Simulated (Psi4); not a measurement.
# CH2N2 (cyanamide): PBE0/def2-TZVP

What is the vertical singlet–triplet gap of CH2N2 (cyanamide) at PBE0/def2-TZVP? 

Program for the calculation: Psi4 1.11.

**What was measured.**

From NIST CCCBDB, for the gas: dipole moment 4.32 D.

How close the calculation comes is told below.

## (1) The system as given

CH2N2: 5 atoms, total charge 0, spin state singlet. SMILES: `N#CN`. The coordinates come from a PBE0-D4/def2-TZVP relaxation.

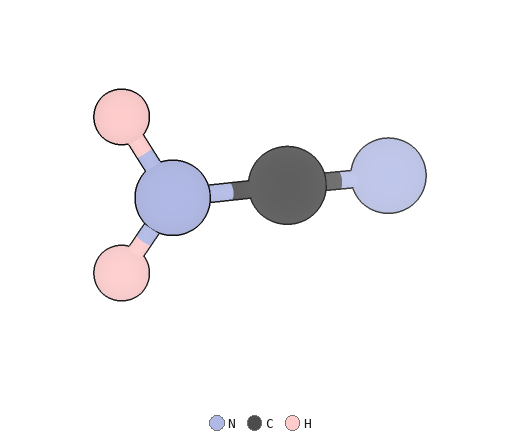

Viewed from a chosen angle; nitrogen light blue, carbon dark grey, hydrogen pink.

## (2) The energy at PBE0/def2-TZVP

Input file calc.dat:

```
memory 2200 MB

molecule geom {
  0 1
  N      0.84623826    -2.40093484     2.54264540
  C      0.40957924    -0.98980075     0.93796556
  N     -0.01504222     0.59307165    -0.98014425
  H     -1.70075351     0.38760173    -1.84558212
  H      0.45999713     2.41006221    -0.65492238
  units bohr
  symmetry c1
}

set {
  basis                def2-TZVP
  reference            rks
  puream               true
  e_convergence        1e-09
  d_convergence        1e-08
  scf_type             pk
  dft_radial_points    99
  dft_spherical_points 590
}

energy_value, wavefunction = energy('pbe0', return_wfn=True)
oeprop(wavefunction, 'WIBERG_LOWDIN_INDICES', 'QUADRUPOLE', 'MAYER_INDICES')
```

Started as:

```sh
psi4 calc.dat calc.out -n 1
```

calc.out:

```text
[...]
  Running in c1 symmetry.
[...]
  Nuclear repulsion =   59.596520266627017
[...]
  Multiplicity = 1
[...]
  Nalpha       = 11
  Nbeta        = 11
[...]
    Number of basis functions: 105
[...]
   @RKS iter   1:  -148.42614840088982   -3.38274e-01   7.32358e-03 ADIIS/DIIS
[...]
   @RKS iter  11:  -148.67190049254640   -5.59908e-12   5.18684e-09 DIIS
[...]
    Orbital Energies [Eh]
    ---------------------
    Doubly Occupied:
       1A    -14.448287     2A    -14.370992     3A    -10.284815
       4A     -1.001345     5A     -0.913534     6A     -0.626112
       7A     -0.585518     8A     -0.426654     9A     -0.377230
      10A     -0.351040    11A     -0.294635
[...]
  @RKS Final Energy:  -148.67190049254640
   => Energetics <=
    Nuclear Repulsion Energy =             59.5965202666270173
    One-Electron Energy =                -318.4506544771109020
    Two-Electron Energy =                 125.1960130443591197
    DFT Exchange-Correlation Energy =     -15.0137793264216377
    Empirical Dispersion Energy =           0.0000000000000000
    VV10 Nonlocal Energy =                  0.0000000000000000
    Total Energy =                       -148.6719004925463992
[...]
 Multipole Moments:
 ------------------------------------------------------------------------------------
     Multipole            Electronic (a.u.)      Nuclear  (a.u.)        Total (a.u.)
 ------------------------------------------------------------------------------------
 L = 1.  Multiply by 2.5417464519 to convert [e a0] to [Debye]
 Dipole X            :          0.3319299           -0.9770188           -0.6450889
 Dipole Y            :         -0.8689399            2.1997462            1.3308062
 Dipole Z            :          0.8736030           -1.9634884           -1.0898854
 Magnitude           :                                                    1.8371268
 L = 2.  Multiply by 1.3450342976 to convert [e a0^2] to [Debye ang]
 Quadrupole XX       :        -19.0193071            6.9188388          -12.1004683
 Quadrupole XY       :         11.5250210          -11.3142291            0.2107919
[...]
```

Wall time 11 s (1 thread of Intel Xeon 6975P-C (Granite Rapids), shared host); peak memory 0.82 GiB.

## (3) The triplet: energy and forces at UPBE0/def2-TZVP

Input file job.py:

```python
import psi4

psi4.set_memory(2200000000)
psi4.set_num_threads(1)
psi4.set_output_file('psi4.out', False)

m = psi4.geometry("""
0 3
N      0.447810    -1.270520     1.345510
C      0.216740    -0.523780     0.496350
N     -0.007960     0.313840    -0.518670
H     -0.900000     0.205110    -0.976640
H      0.243420     1.275350    -0.346570
units angstrom
symmetry c1
""")

psi4.set_options({
    'basis': 'def2-TZVP',
    'reference': 'uks',
    'puream': True,
    'e_convergence': 1e-09,
    'd_convergence': 1e-08,
    'scf_type': 'pk',
    'dft_radial_points': 99,
    'dft_spherical_points': 590,
    'maxiter': 100,
})

result, w = psi4.gradient('PBE0', return_wfn=True)
psi4.oeprop(w, 'MAYER_INDICES', 'WIBERG_LOWDIN_INDICES', 'DIPOLE')
print('gradient / Eh bohr^-1')
print(result.np.round(6))
print(f'energy = {w.energy():.10f} Eh')
```

Started as:

```sh
python job.py
```

psi4.out:

```text
[...]
  Running in c1 symmetry.
[...]
  Nuclear repulsion =   59.596520300164052
[...]
  Multiplicity = 3
[...]
  Nalpha       = 12
  Nbeta        = 10
[...]
    Number of basis functions: 105
[...]
   @UKS iter   1:  -148.18974292607589   -1.01869e-01   6.73939e-03 ADIIS/DIIS
[...]
   @UKS iter  24:  -148.44372498287453   -4.17231e-11   9.56358e-09 DIIS
[...]
   @S^2 Observed:                2.012438049E+00
[...]
    Orbital Energies [Eh]
    ---------------------
    Alpha Occupied:
       1A    -14.501666     2A    -14.383993     3A    -10.266888
       4A     -1.025455     5A     -0.955749     6A     -0.644913
       7A     -0.606879     8A     -0.469140     9A     -0.400094
      10A     -0.388730    11A     -0.356259    12A     -0.070225
    Alpha Virtual:
      13A     -0.006779    14A      0.052271    15A      0.070121
      16A      0.111964    17A      0.206626    18A      0.222102
      19A      0.246435    20A      0.251393    21A      0.320525
      22A      0.347497    23A      0.379631    24A      0.384832
      25A      0.439592    26A      0.443731    27A      0.486822
[...]
  @UKS Final Energy:  -148.44372498287453
   => Energetics <=
    Nuclear Repulsion Energy =             59.5965203001640518
    One-Electron Energy =                -317.9578394449577559
    Two-Electron Energy =                 124.9403170414795881
    DFT Exchange-Correlation Energy =     -15.0227228795604102
    Empirical Dispersion Energy =           0.0000000000000000
    VV10 Nonlocal Energy =                  0.0000000000000000
    Total Energy =                       -148.4437249828744996
[...]
  -Total Gradient:
     Atom            X                  Y                   Z
    ------   -----------------  -----------------  -----------------
       1       -0.047906304703     0.158794521826    -0.182882954273
       2        0.046014702272    -0.184866438530     0.230678264867
       3       -0.005917397655     0.056874021227    -0.085880799745
       4        0.016613357433    -0.003493847828     0.026043293223
       5       -0.008804295676    -0.027308290362     0.012042139973
[...]
 Multipole Moments:
 ------------------------------------------------------------------------------------
     Multipole            Electronic (a.u.)      Nuclear  (a.u.)        Total (a.u.)
 ------------------------------------------------------------------------------------
 L = 1.  Multiply by 2.5417464519 to convert [e a0] to [Debye]
 Dipole X            :          0.4446696           -0.9770188           -0.5323492
 Dipole Y            :         -0.9873687            2.1997462            1.2123775
 Dipole Z            :          0.8697472           -1.9634884           -1.0937412
 Magnitude           :                                                    1.7174180
[...]
```

Standard output:

```text
gradient / Eh bohr^-1
[[-0.047906  0.158795 -0.182883]
 [ 0.046015 -0.184866  0.230678]
 [-0.005917  0.056874 -0.085881]
 [ 0.016613 -0.003494  0.026043]
 [-0.008804 -0.027308  0.012042]]
energy = -148.4437249829 Eh
```

It took 35 s on 1 thread of Intel Xeon 6975P-C (Granite Rapids), shared host; peak memory 0.82 GiB.

## (4) Summary of results

Level: PBE0/def2-TZVP.

| quantity | value |
| --- | --- |
| singlet: total energy | -148.67190 Eh |
| singlet: dipole moment | 4.67 D |
| singlet: HOMO energy | -8.02 eV |
| singlet: LUMO energy | 0.17 eV |
| singlet: HOMO–LUMO gap | 8.19 eV |
| triplet: total energy | -148.44372 Eh |
| triplet: dipole moment | 4.37 D |
| triplet: HOMO energy (highest over α and β) | -1.91 eV |
| triplet: ⟨S²⟩ | 2.012 |
| triplet: largest force on an atom | 15.384 eV/Å |
| vertical energy of the triplet above the singlet | 6.209 eV |

**Reading.** At this shape the triplet lies 6.21 eV (143 kcal/mol) above the singlet. At PBE0/def2-TZVP: The measured dipole moment is 4.32 D (NIST CCCBDB); the computed value is 0.35 D (8 %) too high.
